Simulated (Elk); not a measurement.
# ReOs: responses from an all-electron ground state

What do optics, loss spectra, masses and momentum densities look like from an all-electron calculation? Runs: reference run (Elk).

Program: Elk 11.2.3 (patched build). Level of theory: DFT PBEsol, all-electron APW+lo, scalar-relativistic unless said. These are calculated values, not measurements.

3 further runs of the same task are left out: 3 set aside as unsound or not needed.

### 1 The system as given

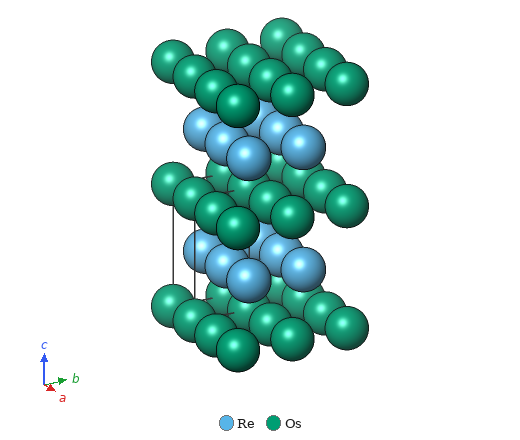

The starting structure, seen slightly off an axis (rhenium blue, osmium teal). 3×2×2 cells are drawn. Atoms on the faces are drawn again on the opposite ones.

Structure file:

```xyz
2
Lattice="2.7573 0.0000 0.0000 -1.3787 2.3879 0.0000 0.0000 0.0000 4.3824" Properties=species:S:1:pos:R:3 pbc="T T T"
Re    1.3787    0.7960    2.1912
Os    0.0000    0.0000    0.0000
```

Cartesian axes are those of the input's lattice vectors. The structure goes back to a database entry.

### 2 Reference run, ground state, Elk

elk.in

```
tasks
  0

xctype
  22

rgkmax
  7.5

gmaxvr
  14.0

lmaxapw
  9

lmaxo
  7

lmaxi
  2

nrmtscf
  1.5

lradstp
  4

nempty
  5

epspot
  1e-06

epsengy
  0.0001

maxscl
  150

swidth
  0.002

sppath
  './'

avec
  5.21059920178 0.00000000000 0.00000000000
  -2.60529960088 4.51251127768 0.00000000000
  0.00000000000 0.00000000000 8.28158902104

atoms
  2
  'Re.in'
  1
  0.666666666667 0.333333333333 0.500000000000   0.000 0.000 0.000
  'Os.in'
  1
  0.000000000000 0.000000000000 0.000000000000   0.000 0.000 0.000

ngridk
  12 12 6
```

The species files are Elk's own, with muffin-tin radii of Re 2.36, Os 2.36 bohr.

Run with:

```sh
> OMP_NUM_THREADS=1 elk
```

The terminal shows:

```text
┌─────────────────────────────────┐
│ Elk code version 11.2.3 started │
└─────────────────────────────────┘

Info(readinput): the functional depends on the density's gradient
 twice the muffin-tin radial points are taken where nrmtscf is not given

┌──────────────────┐
│ Current task : 0 │
└──────────────────┘

Info(findsymcrys): atomic basis shift (lattice) :
  0.3333333333      0.6666666667      0.5000000000
See GEOMETRY.OUT for new atomic positions

┌──────────────────┐
│ Elk code stopped │
└──────────────────┘
```

INFO.OUT:

```text
┌─────────────────────────┐
│ Elk code version 11.2.3 │
└─────────────────────────┘

All units are atomic (Hartree, Bohr, etc.)

┌─────────────────────────────────────────────────┐
│ Ground-state run starting from atomic densities │
└─────────────────────────────────────────────────┘

Lattice vectors :
   5.210599202       0.000000000       0.000000000
  -2.605299601       4.512511278       0.000000000
   0.000000000       0.000000000       8.281589021

Reciprocal lattice vectors :
   1.205846979      0.6961960780      -0.000000000
   0.000000000       1.392392156       0.000000000
   0.000000000      -0.000000000      0.7586932038

Unit cell volume      :    194.7240723
Brillouin zone volume :    1.273854899

Muffin-tin inner radius fraction :   0.1000000000E-01

Nuclei treated as point charges

Species : 1 (Re)
 parameters loaded from : Re.in
 name : rhenium
 nuclear charge    :   -75.00000000
 electronic charge :    75.00000000
 atomic mass :    339434.5964
 muffin-tin radius :    2.360000000
 number of radial points in muffin-tin :   1049
 inner part over the whole radius :   0.9952497189E-02
 number on inner part of muffin-tin    :    757
 approximate nuclear radius :   0.1014829593E-03
 number of mesh points to nuclear radius :    412
 atomic positions (lattice), magnetic fields (Cartesian) :
  1 :   0.00000000  0.00000000  0.00000000    0.00000000  0.00000000  0.00000000

Species : 2 (Os)
 parameters loaded from : Os.in
 name : osmium
 nuclear charge    :   -76.00000000
 electronic charge :    76.00000000
 atomic mass :    346768.0767
 muffin-tin radius :    2.360000000
 number of radial points in muffin-tin :   1049
 inner part over the whole radius :   0.9934153957E-02
 number on inner part of muffin-tin    :    757
 approximate nuclear radius :   0.1019601503E-03
 number of mesh points to nuclear radius :    413
 atomic positions (lattice), magnetic fields (Cartesian) :
  1 :   0.33333333  0.66666667  0.50000000    0.00000000  0.00000000  0.00000000

Total number of atoms per unit cell :    2
Total muffin-tin volume :    110.1170616
 ratio of muffin-tin to unit cell volume :   0.5655030745

Spin treatment :
 spin-unpolarised

Number of Bravais lattice symmetries :   24
Number of crystal symmetries         :   12
Crystal has no inversion symmetry
Complex Hermitian eigensolver will be used

k-point grid :     12    12     6
k-point offset :    0.000000000       0.000000000       0.000000000
k-point set is reduced with full crystal symmetry group
Total number of k-points :      124

Muffin-tin radius times maximum |G+k| :    7.500000000
 using average radius
Maximum |G+k| for APW functions       :    3.177966102
Maximum (1/2)|G+k|²                   :    5.049734272
Maximum |G| for potential and density :    14.00000000
Constant for pseudocharge density :    8
 order of it for each species :   15  15
 order of it for pair densities of each species (exact exchange by exxq0 0: 16) :   11  11
Radial integration step length :    4

G-vector grid sizes :     24    24    40
Number of G-vectors :     9019

Maximum angular momentum used for
 APW functions            :    9
 outer part of muffin-tin :    7
 inner part of muffin-tin :    2

Total nuclear charge    :   -151.0000000
Total core charge       :    92.00000000
Total valence charge    :    59.00000000
Total excess charge     :    0.000000000
Total electronic charge :    151.0000000

Effective Wigner radius, rₛ :   0.6752294292

Number of empty states         :     10
Total number of valence states :     40
Total number of core states    :     92

Third-order local-orbitals added for an l without core states : T
Total number of local-orbitals :     78

Exchange-correlation functional :     22     0     0
 PBEsol, Phys. Rev. Lett. 100, 136406 (2008)
 gradient requirement :    1
 generalised gradient approximation (GGA)

Smearing type :    3
 Fermi-Dirac
Smearing width :   0.2000000000E-02
Effective electronic temperature (K) :    631.5500496

Mixing type :    3
 Broyden mixing, J. Phys. A: Math. Gen. 17, L317 (1984)

Kohn-Sham potential initialised from atomic data

┌──────────────────────────────┐
│ Self-consistent loop started │
└──────────────────────────────┘

┌─────────────────┐
│ Loop number : 1 │
└─────────────────┘

Energies :
 Fermi                       :     0.38792632029636
 sum of occupied eigenvalues :     -20828.749568210
 electron kinetic            :      38497.155172609
 core electron kinetic       :      37064.082748454
 Coulomb                     :     -71824.455255091
 Coulomb potential           :     -58453.257101889
 nuclear-nuclear             :     -3578.3169988715
 electron-nuclear            :     -78125.358980040
 Hartree                     :      9879.2207238207
 Madelung                    :     -42597.826704146
 xc potential                :     -872.64763892982
 exchange                    :     -653.63618458962
 correlation                 :     -10.356070260029
 electron entropic           :    -0.37989118440527E-03
 total energy                :     -33991.292717223

Density of states at Fermi energy :    27.75908169
 (states/Hartree/unit cell)

Estimated indirect band gap :   0.3704226368E-02
 from k-point 53 to k-point 101
Estimated direct band gap   :   0.1163333671E-01
 at k-point 100

Charges :
 core                        :    92.00000000
 valence                     :    59.00000000
 interstitial                :    4.751509259
 muffin-tins (core leakage)
  species : 1 (Re)
   atom 1                    :    72.62916510     (  0.7818177394E-06)
  species : 2 (Os)
   atom 1                    :    73.61932564     ( -0.5586600338E-07)
 total in muffin-tins        :    146.2484907
 total calculated charge     :    150.9988527
 total charge                :    151.0000000
 error                       :   0.1147344101E-02

[... loops left out ...]

┌──────────────────┐
│ Loop number : 16 │
└──────────────────┘

Energies :
 Fermi                       :     0.57623188208683
 sum of occupied eigenvalues :     -20809.703682440
 electron kinetic            :      38510.260537170
 core electron kinetic       :      37065.950884576
 Coulomb                     :     -71835.932206678
 Coulomb potential           :     -58444.640003458
 nuclear-nuclear             :     -3578.3169988715
 electron-nuclear            :     -78157.743341724
 Hartree                     :      9900.1281339175
 Madelung                    :     -42613.612204949
 xc potential                :     -875.32421615186
 exchange                    :     -654.19957099588
 correlation                 :     -10.358172561543
 electron entropic           :    -0.36214765196705E-03
 total energy                :     -33990.229775213

Density of states at Fermi energy :    27.04538673
 (states/Hartree/unit cell)

Estimated indirect band gap :   0.1087807574E-02
 from k-point 52 to k-point 4
Estimated direct band gap   :   0.3463914480E-02
 at k-point 99

Charges :
 core                        :    92.00000000
 valence                     :    59.00000000
 interstitial                :    4.458810944
 muffin-tins (core leakage)
  species : 1 (Re)
   atom 1                    :    72.69531297     (  0.6757135438E-06)
  species : 2 (Os)
   atom 1                    :    73.84587609     ( -0.1140343144E-06)
 total in muffin-tins        :    146.5411891
 total calculated charge     :    150.9988679
 total charge                :    151.0000000
 error                       :   0.1132115461E-02

┌──────────────────────────────┐
│ Self-consistent loop stopped │
└──────────────────────────────┘

Wrote STATE.OUT
```

Wall time 52 s (1 thread of Arm Neoverse V2, shared host); peak memory 0.08 GiB.

No gap on this mesh.

### 3 Reference run, fine mesh, Elk

Changes to elk.in since step 2:

```diff
@@ -1,3 +1,4 @@
 tasks
-  0
+  1
+  120
 
@@ -28,3 +29,3 @@
 nempty
-  5
+  13
 
@@ -37,3 +38,3 @@
 maxscl
-  150
+  1
 
@@ -41,2 +42,8 @@
   0.002
+
+lorbcnd
+  .true.
+
+nxlo
+  3
 
@@ -60,2 +67,2 @@
 ngridk
-  12 12 6
+  20 20 12
```

Run with:

```sh
> OMP_NUM_THREADS=1 elk
```

Standard output:

```text
┌─────────────────────────────────┐
│ Elk code version 11.2.3 started │
└─────────────────────────────────┘

Info(readinput): the functional depends on the density's gradient
 twice the muffin-tin radial points are taken where nrmtscf is not given

┌──────────────────┐
│ Current task : 1 │
└──────────────────┘

Info(findsymcrys): atomic basis shift (lattice) :
  0.3333333333      0.6666666667      0.5000000000
See GEOMETRY.OUT for new atomic positions

┌────────────────────┐
│ Current task : 120 │
└────────────────────┘

Info(writepmat):
 momentum matrix elements written to file PMAT.OUT

┌──────────────────┐
│ Elk code stopped │
└──────────────────┘
```

INFO.OUT:

```text
┌─────────────────────────┐
│ Elk code version 11.2.3 │
└─────────────────────────┘

All units are atomic (Hartree, Bohr, etc.)

┌──────────────────────────────────────────┐
│ Ground-state run resuming from STATE.OUT │
└──────────────────────────────────────────┘

Lattice vectors :
   5.210599202       0.000000000       0.000000000
  -2.605299601       4.512511278       0.000000000
   0.000000000       0.000000000       8.281589021

Reciprocal lattice vectors :
   1.205846979      0.6961960780      -0.000000000
   0.000000000       1.392392156       0.000000000
   0.000000000      -0.000000000      0.7586932038

Unit cell volume      :    194.7240723
Brillouin zone volume :    1.273854899

Muffin-tin inner radius fraction :   0.1000000000E-01

Nuclei treated as point charges

Species : 1 (Re)
 parameters loaded from : Re.in
 name : rhenium
 nuclear charge    :   -75.00000000
 electronic charge :    75.00000000
 atomic mass :    339434.5964
 muffin-tin radius :    2.360000000
 number of radial points in muffin-tin :   1049
 inner part over the whole radius :   0.9952497189E-02
 number on inner part of muffin-tin    :    757
 approximate nuclear radius :   0.1014829593E-03
 number of mesh points to nuclear radius :    412
 atomic positions (lattice), magnetic fields (Cartesian) :
  1 :   0.00000000  0.00000000  0.00000000    0.00000000  0.00000000  0.00000000

Species : 2 (Os)
 parameters loaded from : Os.in
 name : osmium
 nuclear charge    :   -76.00000000
 electronic charge :    76.00000000
 atomic mass :    346768.0767
 muffin-tin radius :    2.360000000
 number of radial points in muffin-tin :   1049
 inner part over the whole radius :   0.9934153957E-02
 number on inner part of muffin-tin    :    757
 approximate nuclear radius :   0.1019601503E-03
 number of mesh points to nuclear radius :    413
 atomic positions (lattice), magnetic fields (Cartesian) :
  1 :   0.33333333  0.66666667  0.50000000    0.00000000  0.00000000  0.00000000

Total number of atoms per unit cell :    2
Total muffin-tin volume :    110.1170616
 ratio of muffin-tin to unit cell volume :   0.5655030745

Spin treatment :
 spin-unpolarised

Number of Bravais lattice symmetries :   24
Number of crystal symmetries         :   12
Crystal has no inversion symmetry
Complex Hermitian eigensolver will be used

k-point grid :     20    20    12
k-point offset :    0.000000000       0.000000000       0.000000000
k-point set is reduced with full crystal symmetry group
Total number of k-points :      539

Muffin-tin radius times maximum |G+k| :    7.500000000
 using average radius
Maximum |G+k| for APW functions       :    3.177966102
Maximum (1/2)|G+k|²                   :    5.049734272
Maximum |G| for potential and density :    14.00000000
Constant for pseudocharge density :    8
 order of it for each species :   15  15
 order of it for pair densities of each species (exact exchange by exxq0 0: 16) :   11  11
Radial integration step length :    4

G-vector grid sizes :     24    24    40
Number of G-vectors :     9019

Maximum angular momentum used for
 APW functions            :    9
 outer part of muffin-tin :    7
 inner part of muffin-tin :    2

Total nuclear charge    :   -151.0000000
Total core charge       :    92.00000000
Total valence charge    :    59.00000000
Total excess charge     :    0.000000000
Total electronic charge :    151.0000000

Effective Wigner radius, rₛ :   0.6752294292

Number of empty states         :     26
Total number of valence states :     56
Total number of core states    :     92

Conduction state local-orbitals added automatically
Third-order local-orbitals added for an l without core states : F
Total number of local-orbitals :    258

Exchange-correlation functional :     22     0     0
 PBEsol, Phys. Rev. Lett. 100, 136406 (2008)
 gradient requirement :    1
 generalised gradient approximation (GGA)

Smearing type :    3
 Fermi-Dirac
Smearing width :   0.2000000000E-02
Effective electronic temperature (K) :    631.5500496

Mixing type :    3
 Broyden mixing, J. Phys. A: Math. Gen. 17, L317 (1984)

Potential read in from STATE.OUT

┌──────────────────────────────┐
│ Self-consistent loop started │
└──────────────────────────────┘

┌─────────────────┐
│ Loop number : 1 │
└─────────────────┘

Reached self-consistent loops maximum

Energies :
 Fermi                       :     0.57617659985472
 sum of occupied eigenvalues :     -20809.703575300
 electron kinetic            :      38510.378137861
 core electron kinetic       :      37065.950432099
 Coulomb                     :     -71836.048546826
 Coulomb potential           :     -58444.709695592
 nuclear-nuclear             :     -3578.3169988715
 electron-nuclear            :     -78157.904471489
 Hartree                     :      9900.1729235343
 Madelung                    :     -42613.693699030
 xc potential                :     -875.37201756959
 exchange                    :     -654.20159091867
 correlation                 :     -10.358271424666
 electron entropic           :    -0.45828224150479E-03
 total energy                :     -33990.230729591

Density of states at Fermi energy :    34.95426455
 (states/Hartree/unit cell)

Estimated indirect band gap :   0.4792604070E-03
 from k-point 171 to k-point 353
Estimated direct band gap   :   0.4680810733E-02
 at k-point 472

Charges :
 core                        :    92.00000000
 valence                     :    59.00000000
 interstitial                :    4.465429291
 muffin-tins (core leakage)
  species : 1 (Re)
   atom 1                    :    72.68617467     (  0.6757142614E-06)
  species : 2 (Os)
   atom 1                    :    73.84839604     ( -0.1140345631E-06)
 total in muffin-tins        :    146.5345707
 total calculated charge     :    150.9988105
 total charge                :    151.0000000
 error                       :   0.1189482567E-02

┌──────────────────────────────┐
│ Self-consistent loop stopped │
└──────────────────────────────┘
```

It took 85 s on 1 thread of Arm Neoverse V2, shared host; peak memory 0.34 GiB.

No gap on this mesh.

### 4 Reference run, optics, Elk

Changes to elk.in since step 3:

```diff
@@ -1,4 +1,3 @@
 tasks
-  1
-  120
+  121
 
@@ -38,6 +37,6 @@
 maxscl
-  1
+  150
 
 swidth
-  0.002
+  0.004
 
@@ -48,2 +47,5 @@
   3
+
+intraband
+  .true.
 
@@ -68 +70,10 @@
   20 20 12
+
+wplot
+  150 100 0
+  0.007350 1.109830
+
+optcomp
+  1 1
+  2 2
+  3 3
```

Run with:

```sh
> OMP_NUM_THREADS=1 elk
```

The terminal shows:

```text
┌─────────────────────────────────┐
│ Elk code version 11.2.3 started │
└─────────────────────────────────┘

Info(readinput): the functional depends on the density's gradient
 twice the muffin-tin radial points are taken where nrmtscf is not given

┌────────────────────┐
│ Current task : 121 │
└────────────────────┘

Info(findsymcrys): atomic basis shift (lattice) :
  0.3333333333      0.6666666667      0.5000000000
See GEOMETRY.OUT for new atomic positions

Info(dielectric):
 dielectric tensor written to EPSILON_ij.OUT
 optical conductivity written to SIGMA_ij.OUT
 plasma frequency written to PLASMA_ij.OUT
 for components
  i = 1, j = 1
  i = 2, j = 2
  i = 3, j = 3

┌──────────────────┐
│ Elk code stopped │
└──────────────────┘
```

Run time: 49 s. Hardware: 1 thread of Arm Neoverse V2, shared host; peak memory 0.05 GiB.

Dielectric function (independent particles; smoothed further over energy, so single values depart from the program's file; independent particles, no excitons); n, R and the loss function are for light polarised along x:

| E (eV) | Re εxx | Im εxx | Re εzz | Im εzz | n | R | loss |
| --- | --- | --- | --- | --- | --- | --- | --- |
| 1.0 | -23.47 | 27.15 | -26.88 | 45.01 | 2.49 | 0.762 | 0.021 |
| 2.2 | 20.39 | 24.89 | 4.33 | 23.60 | 5.13 | 0.528 | 0.024 |
| 3.4 | -0.46 | 33.56 | -1.12 | 24.66 | 4.07 | 0.619 | 0.030 |
| 4.6 | -9.82 | 23.30 | -3.82 | 20.83 | 2.78 | 0.651 | 0.036 |
| 5.8 | -8.92 | 10.76 | -7.89 | 11.40 | 1.59 | 0.650 | 0.055 |
| 7.0 | -6.58 | 6.08 | -5.52 | 6.37 | 1.09 | 0.640 | 0.076 |
| 8.2 | -3.41 | 3.67 | -2.46 | 4.19 | 0.89 | 0.541 | 0.146 |
| 9.4 | -1.01 | 3.28 | -0.49 | 4.30 | 1.10 | 0.337 | 0.278 |
| 10.6 | -0.75 | 4.58 | -1.54 | 4.59 | 1.40 | 0.338 | 0.213 |
| 11.8 | -1.10 | 3.18 | -0.99 | 3.64 | 1.06 | 0.344 | 0.281 |
| 13.0 | -0.49 | 2.72 | -0.16 | 3.01 | 1.07 | 0.276 | 0.356 |
| 14.2 | 0.12 | 2.42 | 0.08 | 2.85 | 1.13 | 0.205 | 0.412 |
| 15.4 | 1.29 | 2.86 | 0.29 | 3.73 | 1.49 | 0.163 | 0.290 |
| 16.6 | 0.52 | 4.64 | -0.80 | 3.86 | 1.61 | 0.275 | 0.213 |
| 17.8 | -1.53 | 4.33 | -1.23 | 3.68 | 1.24 | 0.387 | 0.205 |
| 19.0 | -2.06 | 2.62 | -2.05 | 2.31 | 0.80 | 0.462 | 0.235 |
| 20.2 | -1.58 | 1.45 | -1.34 | 1.74 | 0.53 | 0.495 | 0.315 |
| 21.4 | -0.95 | 1.31 | -1.45 | 1.30 | 0.58 | 0.388 | 0.498 |
| 22.6 | -0.75 | 1.25 | -0.95 | 0.83 | 0.60 | 0.347 | 0.590 |
| 23.8 | -0.73 | 1.02 | -0.65 | 0.75 | 0.51 | 0.377 | 0.646 |
| 25.0 | -0.56 | 0.76 | -0.44 | 0.55 | 0.44 | 0.380 | 0.851 |
| 26.2 | -0.33 | 0.57 | -0.16 | 0.50 | 0.40 | 0.346 | 1.309 |
| 27.4 | -0.05 | 0.57 | 0.05 | 0.53 | 0.51 | 0.211 | 1.743 |
| 28.6 | -0.05 | 0.53 | 0.04 | 0.57 | 0.49 | 0.218 | 1.855 |
| 29.8 | 0.06 | 0.44 | 0.12 | 0.46 | 0.50 | 0.179 | 2.248 |

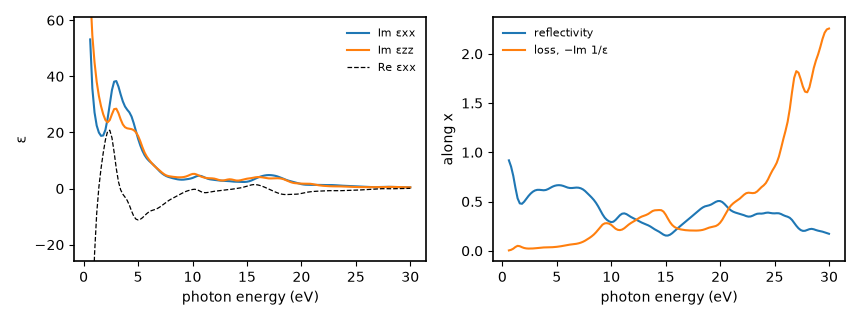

Dielectric function, reflectivity and loss function (independent particles).

### 5 Reference run, nesting, Elk

Changes to elk.in since step 4:

```diff
@@ -1,3 +1,4 @@
 tasks
-  121
+  105
+  10
 
@@ -48,5 +49,2 @@
 
-intraband
-  .true.
-
 sppath
@@ -72,8 +70,3 @@
 wplot
-  150 100 0
-  0.007350 1.109830
-
-optcomp
-  1 1
-  2 2
-  3 3
+  120 100 1
+  -0.3 0.3
```

Run with:

```sh
> OMP_NUM_THREADS=1 elk
```

Standard output:

```text
┌─────────────────────────────────┐
│ Elk code version 11.2.3 started │
└─────────────────────────────────┘

Info(readinput): the functional depends on the density's gradient
 twice the muffin-tin radial points are taken where nrmtscf is not given

┌────────────────────┐
│ Current task : 105 │
└────────────────────┘

Info(findsymcrys): atomic basis shift (lattice) :
  0.3333333333      0.6666666667      0.5000000000
See GEOMETRY.OUT for new atomic positions

Info(nesting):
 Nesting function N(q) written to NEST3D.OUT for plotting

 Total integrated nesting per unit volume written to NESTING.OUT

┌───────────────────┐
│ Current task : 10 │
└───────────────────┘

Info(writedos):
 Total density of states written to TDOS.OUT

 Partial density of states written to PDOS_Sss_Aaaaa.OUT
 for all species and atoms

 Spin-quantisation axis :    0.000000000       0.000000000       1.000000000

 Eigenvalues of a random matrix symmetrised with the site
 symmetries in the Yₗₘ basis written to ELMIREP.OUT for all
 species and atoms. Degenerate eigenvalues correspond to
 irreducible representations of each site symmetry group

 Interstitial density of states written to IDOS.OUT

 Fermi energy is at zero in plots

 DOS units are states/Hartree/unit cell

┌──────────────────┐
│ Elk code stopped │
└──────────────────┘
```

It took 47 s on 1 thread of Arm Neoverse V2, shared host; peak memory 0.13 GiB.

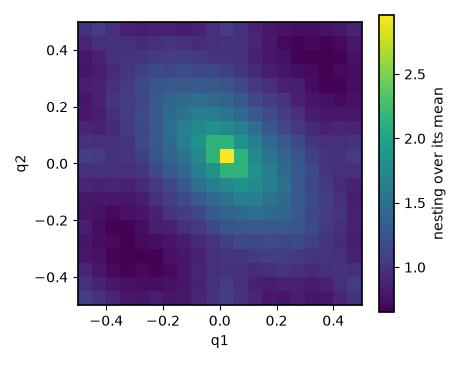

Nesting function in the plane q3 = 0, over its mean, cut off at 3.

(Continued in part 2 of 2.)
